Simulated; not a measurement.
**CH₆BBrSi: a spread of methods and bases**

How do the results and run time of CH₆BBrSi respond when the settings are drawn wide?

The runs use an electronic-structure code, Gaussian basis; the settings change from run to run.

## 1. The geometry

The structure was relaxed beforehand with PBE0-D4 in a triple-zeta def2 set.

SMILES `CB([SiH3])Br`, 10 atoms, charge 0, spin multiplicity 1.

Atoms are counted from 1 here; the program's logs count them from 0.

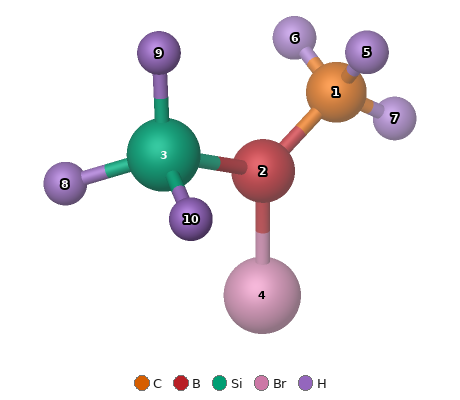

The structure; carbon orange, boron red, silicon teal, bromine pink, hydrogen purple; atoms are numbered from 1 in the order of the file.

## 2. BLYP/6-31G*

This run has relativity set to none, the search for lower states set to light.

File in.yaml:

```yaml
crystal:
  periodic: [false, false, false]
  atoms:
    - {symbol: C, position_ang: [-0.564058, 1.391577, -0.524653]}
    - {symbol: B, position_ang: [-0.391092, -0.148215, -0.468435]}
    - {symbol: Si, position_ang: [0.831375, -1.145976, 0.795363]}
    - {symbol: Br, position_ang: [-1.417040, -1.254043, -1.660668]}
    - {symbol: H, position_ang: [0.393658, 1.909905, -0.413968]}
    - {symbol: H, position_ang: [-1.146147, 1.678431, 0.363961]}
    - {symbol: H, position_ang: [-1.090129, 1.765640, -1.403798]}
    - {symbol: H, position_ang: [0.089696, -2.225512, 1.501374]}
    - {symbol: H, position_ang: [1.451130, -0.249345, 1.811286]}
    - {symbol: H, position_ang: [1.925808, -1.773763, 0.002437]}
basis:
  gaussian: {orbitals: "6-31G*"}
hamiltonian: {xc: {name: BLYP}, pseudopotentials: {relativity: none}}
scf: {lower_state_search: light}
output: {forces: true}
```

Command:

```console
> dft run in.yaml --threads 4 --pin off --events-out ev --progress --plain --max-ram 10444MiB
```

The log of the run, cut to the lines that bear on the results:

```text
Functional definition: BLYP
  name "BLYP"
  cite "Becke, Phys. Rev. A 38, 3098 (1988) doi:10.1103/PhysRevA.38.3098"
  cite "Lee, Yang & Parr, Phys. Rev. B 37, 785 (1988) doi:10.1103/PhysRevB.37.785"
[...]
1136 factors; their error is unknown
[...]
mean field -79726.22015914 eV, -2929.8845504754 hartree, gradient 2.0e-5 eV, S^2 0.000000; 0 other end points of the search recorded, 0 dependent functions left out
[...]
reference -79726.22048801 eV, -2929.8845625612 hartree; 33, 33 occupied and 63, 63 virtual orbitals, 1136 factors
Total energy: -79726.22048801 eV, -2929.8845625612 hartree
Atom 0 at    -0.564058     1.391577    -0.524653 Å, force    -0.004491     0.006989    -0.013402 eV/Å
Atom 1 at    -0.391092    -0.148215    -0.468435 Å, force     0.269812     0.007640     0.263533 eV/Å
Atom 2 at     0.831375    -1.145976     0.795363 Å, force    -0.021504     0.053520     0.009211 eV/Å
Atom 3 at    -1.417040    -1.254043    -1.660668 Å, force    -0.404526    -0.411838    -0.468229 eV/Å
Atom 4 at     0.393658     1.909905    -0.413968 Å, force     0.298739     0.203927     0.019922 eV/Å
Atom 5 at    -1.146147     1.678431     0.363961 Å, force    -0.186260     0.134017     0.268012 eV/Å
Atom 6 at    -1.090129     1.765640    -1.403798 Å, force    -0.161580     0.175947    -0.273152 eV/Å
Atom 7 at     0.089696    -2.225512     1.501374 Å, force    -0.053576    -0.153348     0.109730 eV/Å
Atom 8 at     1.451130    -0.249345     1.811286 Å, force     0.105030     0.082819     0.147922 eV/Å
Atom 9 at     1.925808    -1.773763     0.002437 Å, force     0.158356    -0.099673    -0.063548 eV/Å
Dipole moment:     0.007510     0.303996     0.061900 e Å
```

Run time: 0.4 s. Hardware: 4 threads of AMD EPYC 9R45, shared host.

Largest force 0.743 eV/Å, dipole 1.49 D.

## 3. BHLYP/pcseg-2

This run has D3(BJ) with three-body dispersion, the search for lower states set to full.

Changes to in.yaml since step 2:

```diff
@@ -14,5 +14,5 @@
 basis:
-  gaussian: {orbitals: "6-31G*"}
-hamiltonian: {xc: {name: BLYP}, pseudopotentials: {relativity: none}}
-scf: {lower_state_search: light}
+  gaussian: {orbitals: pcseg-2}
+hamiltonian: {xc: {name: BHLYP}, dispersion: d3bjatm}
+scf: {lower_state_search: full}
 output: {forces: true}
```

The command is unchanged.

The log of the run, cut to the lines that bear on the results:

```text
Functional definition: BHLYP
  name "BHLYP"
  cite "Becke, J. Chem. Phys. 98, 1372 (1993) doi:10.1063/1.464304"
  cite "Becke, Phys. Rev. A 38, 3098 (1988) doi:10.1103/PhysRevA.38.3098"
  cite "Lee, Yang & Parr, Phys. Rev. B 37, 785 (1988) doi:10.1103/PhysRevB.37.785"
[...]
1443 factors; their error is unknown
[...]
mean field -79736.49356942 eV, -2930.2620913397 hartree, gradient 2.5e-5 eV, S^2 0.000000; 0 other end points of the search recorded, 0 dependent functions left out
[...]
reference -79736.49378438 eV, -2930.2620992392 hartree; 33, 33 occupied and 188, 188 virtual orbitals, 1443 factors
Total energy: -79736.83424432 eV, -2930.2746109112 hartree
Atom 0 at    -0.564058     1.391577    -0.524653 Å, force    -0.032410     0.236616     0.061836 eV/Å
Atom 1 at    -0.391092    -0.148215    -0.468435 Å, force     0.059798     0.097878     0.068298 eV/Å
Atom 2 at     0.831375    -1.145976     0.795363 Å, force     0.167462    -0.139416     0.141410 eV/Å
Atom 3 at    -1.417040    -1.254043    -1.660668 Å, force    -0.044205    -0.028128    -0.048169 eV/Å
Atom 4 at     0.393658     1.909905    -0.413968 Å, force    -0.274008    -0.150731    -0.056366 eV/Å
Atom 5 at    -1.146147     1.678431     0.363961 Å, force     0.148904    -0.083524    -0.252151 eV/Å
Atom 6 at    -1.090129     1.765640    -1.403798 Å, force     0.172394    -0.114122     0.264102 eV/Å
Atom 7 at     0.089696    -2.225512     1.501374 Å, force     0.123592     0.207860    -0.130616 eV/Å
Atom 8 at     1.451130    -0.249345     1.811286 Å, force    -0.121505    -0.147121    -0.185140 eV/Å
Atom 9 at     1.925808    -1.773763     0.002437 Å, force    -0.200023     0.120688     0.136795 eV/Å
Dipole moment:     0.040373     0.297755     0.094120 e Å
```

Wall time 1.4 s (4 threads of AMD EPYC 9R45, shared host); peak memory 0.66 GiB.

Largest force 0.335 eV/Å, dipole 1.51 D.

## 4. B97M-V/x2c-TZVPPall

Set apart from the defaults: charge -1, multiplicity 2, atoms shaken by 0.03 Å, high accuracy.

File in.yaml:

```yaml
crystal:
  periodic: [false, false, false]
  atoms:
    - {symbol: C, position_ang: [-0.586330, 1.385004, -0.535757]}
    - {symbol: B, position_ang: [-0.372530, -0.120448, -0.496111]}
    - {symbol: Si, position_ang: [0.841049, -1.085084, 0.802779]}
    - {symbol: Br, position_ang: [-1.378179, -1.226187, -1.619383]}
    - {symbol: H, position_ang: [0.393797, 1.897721, -0.397944]}
    - {symbol: H, position_ang: [-1.194377, 1.649991, 0.374257]}
    - {symbol: H, position_ang: [-1.107741, 1.764965, -1.428886]}
    - {symbol: H, position_ang: [0.057241, -2.230451, 1.489458]}
    - {symbol: H, position_ang: [1.448583, -0.235573, 1.795226]}
    - {symbol: H, position_ang: [1.915274, -1.790492, -0.010647]}
basis:
  gaussian: {orbitals: x2c-TZVPPall}
total_charge: -1
magnetization: {spin_polarized: true, initial_magnetization: 1}
hamiltonian: {xc: {name: B97M-V}}
accuracy: high
output: {forces: true}
```

Same command.

The log of the run, cut to the lines that bear on the results:

```text
Functional definition: B97M-V
  name "B97M-V"
  cite "Mardirossian & Head-Gordon, J. Chem. Phys. 142, 074111 (2015) doi:10.1063/1.4907719"
  cite "Becke, J. Chem. Phys. 107, 8554 (1997) doi:10.1063/1.475007"
  cite "Vydrov & Van Voorhis, J. Chem. Phys. 133, 244103 (2010) doi:10.1063/1.3521275"
  # Of w^i u^j: cxij and so on, Table III.
[...]
  gx(w, u) = cx00 + cx01*u + cx02*u^2 + (cx10 + cx11*u)*w
  gss(w, u) = css00 + css02*u^2 + css10*w + (css32*w^3 + css42*w^4)*u^2
  gos(w, u) = cos00 + cos01*u + cos03*u^3 + cos10*w + cos32*w^3*u^2
[...]
      + integral(e_c_pw_mod_opposite_spin*gos(b97_w_opposite, b97_u_opposite)) + vv10(b, c)
4017 factors; integrals over basis functions are off by at most 3.4e-8 eV
[...]
mean field -80610.13035374 eV, -2962.3676509911 hartree, gradient 3.9e-8 eV, S^2 0.754959; 1 other end points of the search recorded, 0 dependent functions left out
[...]
Relativity: scalar
Atom 0 at    -0.586330     1.385004    -0.535757 Å, force    -0.134148     1.646686     1.002762 eV/Å
Atom 1 at    -0.372530    -0.120448    -0.496111 Å, force     2.166487    -0.694071     1.809148 eV/Å
Atom 2 at     0.841049    -1.085084     0.802779 Å, force    -1.926005    -0.322895    -2.166124 eV/Å
Atom 3 at    -1.378179    -1.226187    -1.619383 Å, force    -1.357768    -1.454654    -1.453490 eV/Å
Atom 4 at     0.393797     1.897721    -0.397944 Å, force    -0.777152     0.044569    -0.230253 eV/Å
Atom 5 at    -1.194377     1.649991     0.374257 Å, force     0.251880     0.386166    -0.795893 eV/Å
Atom 6 at    -1.107741     1.764965    -1.428886 Å, force     0.276983     0.002687     0.329850 eV/Å
Atom 7 at     0.057241    -2.230451     1.489458 Å, force     0.595641     0.169521     0.096057 eV/Å
Atom 8 at     1.448583    -0.235573     1.795226 Å, force     0.655124     0.440255     0.852926 eV/Å
Atom 9 at     1.915274    -1.790492    -0.010647 Å, force     0.248958    -0.218265     0.555018 eV/Å
Dipole moment:    -0.420865     0.031531    -0.408002 e Å
```

Run time: 25 s. Hardware: 4 threads of AMD EPYC 9R45, shared host; peak memory 2.2 GiB.

Largest force 2.916 eV/Å, ⟨S²⟩ 0.755.

## 5. B3LYP/def2-SVP

Set apart from the defaults: charge +1, multiplicity 2.

File in.yaml:

```yaml
crystal:
  periodic: [false, false, false]
  atoms:
    - {symbol: C, position_ang: [-0.564058, 1.391577, -0.524653]}
    - {symbol: B, position_ang: [-0.391092, -0.148215, -0.468435]}
    - {symbol: Si, position_ang: [0.831375, -1.145976, 0.795363]}
    - {symbol: Br, position_ang: [-1.417040, -1.254043, -1.660668]}
    - {symbol: H, position_ang: [0.393658, 1.909905, -0.413968]}
    - {symbol: H, position_ang: [-1.146147, 1.678431, 0.363961]}
    - {symbol: H, position_ang: [-1.090129, 1.765640, -1.403798]}
    - {symbol: H, position_ang: [0.089696, -2.225512, 1.501374]}
    - {symbol: H, position_ang: [1.451130, -0.249345, 1.811286]}
    - {symbol: H, position_ang: [1.925808, -1.773763, 0.002437]}
basis:
  gaussian: {orbitals: def2-SVP}
total_charge: 1
magnetization: {spin_polarized: true, initial_magnetization: 1}
hamiltonian: {xc: {name: B3LYP}}
```

Launched as before.

The log of the run, cut to the lines that bear on the results:

```text
Functional definition: B3LYP
  name "B3LYP"
  cite "Stephens, Devlin, Chabalowski & Frisch, J. Phys. Chem. 98, 11623 (1994) doi:10.1021/j100096a001"
  cite "Becke, Phys. Rev. A 38, 3098 (1988) doi:10.1103/PhysRevA.38.3098"
  cite "Lee, Yang & Parr, Phys. Rev. B 37, 785 (1988) doi:10.1103/PhysRevB.37.785"
  cite "Vosko, Wilk & Nusair, Can. J. Phys. 58, 1200 (1980) doi:10.1139/p80-159"
[...]
1069 factors; integrals over basis functions are off by at most 1.2e-3 eV
[...]
mean field -79715.38532208 eV, -2929.4863775574 hartree, gradient 1.7e-5 eV, S^2 0.752639; 2 other end points of the search recorded, 0 dependent functions left out
reference -79715.38558540 eV, -2929.4863872343 hartree; 33, 32 occupied and 75, 76 virtual orbitals, 1069 factors
Total energy: -79715.38558540 eV, -2929.4863872343 hartree
```

Run time: 0.9 s. Hardware: 4 threads of AMD EPYC 9R45, shared host.

⟨S²⟩ 0.753.

## 6. wB97X/pcseg-2

Options: density fitting with cc-pVTZ-jkfit, relativity set to scalar.

Changes to in.yaml since step 5:

```diff
@@ -14,5 +14,4 @@
 basis:
-  gaussian: {orbitals: def2-SVP}
-total_charge: 1
-magnetization: {spin_polarized: true, initial_magnetization: 1}
-hamiltonian: {xc: {name: B3LYP}}
+  gaussian: {orbitals: pcseg-2, fitting: {mean_field: cc-pVTZ-jkfit}}
+hamiltonian: {xc: {name: wB97X}, pseudopotentials: {relativity: scalar}}
+output: {forces: true}
```

Same command.

The log of the run, cut to the lines that bear on the results:

```text
Functional definition: wB97X
  name "wB97X"
  cite "Chai & Head-Gordon, J. Chem. Phys. 128, 084106 (2008) doi:10.1063/1.2834918"
  cite "Becke, J. Chem. Phys. 107, 8554 (1997) doi:10.1063/1.475007"
[...]
  # The coefficients of nought are those of the uniform gas.
[...]
      + exact_x_lr(omega)
[...]
      + integral(e_c_pw_opposite_spin*poly(b97_u_opposite, 1, cos1, cos2, cos3, cos4))
666 factors; integrals over basis functions are off by at most 8.2e-1 eV
666 factors; integrals over basis functions are off by at most 4.2e-6 eV
[...]
mean field -80429.57236071 eV, -2955.7322671338 hartree, gradient 6.2e-5 eV, S^2 0.000000; 0 other end points of the search recorded, 0 dependent functions left out
[...]
reference -80429.57231642 eV, -2955.7322655064 hartree; 33, 33 occupied and 188, 188 virtual orbitals, 666 factors
Total energy: -80429.57231642 eV, -2955.7322655064 hartree
Relativity: scalar
Atom 0 at    -0.564058     1.391577    -0.524653 Å, force    -0.015911     0.182329     0.046201 eV/Å
Atom 1 at    -0.391092    -0.148215    -0.468435 Å, force    -0.042668    -0.121449    -0.053116 eV/Å
Atom 2 at     0.831375    -1.145976     0.795363 Å, force     0.118205    -0.095382     0.098559 eV/Å
Atom 3 at    -1.417040    -1.254043    -1.660668 Å, force     0.027512     0.043914     0.033483 eV/Å
Atom 4 at     0.393658     1.909905    -0.413968 Å, force    -0.077124    -0.040365    -0.019459 eV/Å
Atom 5 at    -1.146147     1.678431     0.363961 Å, force     0.046651    -0.030303    -0.084224 eV/Å
Atom 6 at    -1.090129     1.765640    -1.403798 Å, force     0.043301    -0.032512     0.062678 eV/Å
Atom 7 at     0.089696    -2.225512     1.501374 Å, force     0.050965     0.095495    -0.061399 eV/Å
Atom 8 at     1.451130    -0.249345     1.811286 Å, force    -0.055837    -0.059416    -0.083082 eV/Å
Atom 9 at     1.925808    -1.773763     0.002437 Å, force    -0.095093     0.057690     0.060359 eV/Å
Dipole moment:     0.032243     0.297089     0.086242 e Å
```

It took 2.4 s on 4 threads of AMD EPYC 9R45, shared host; peak memory 0.72 GiB.

Largest force 0.189 eV/Å, dipole 1.49 D.

(Continued in part 2 of 2.)
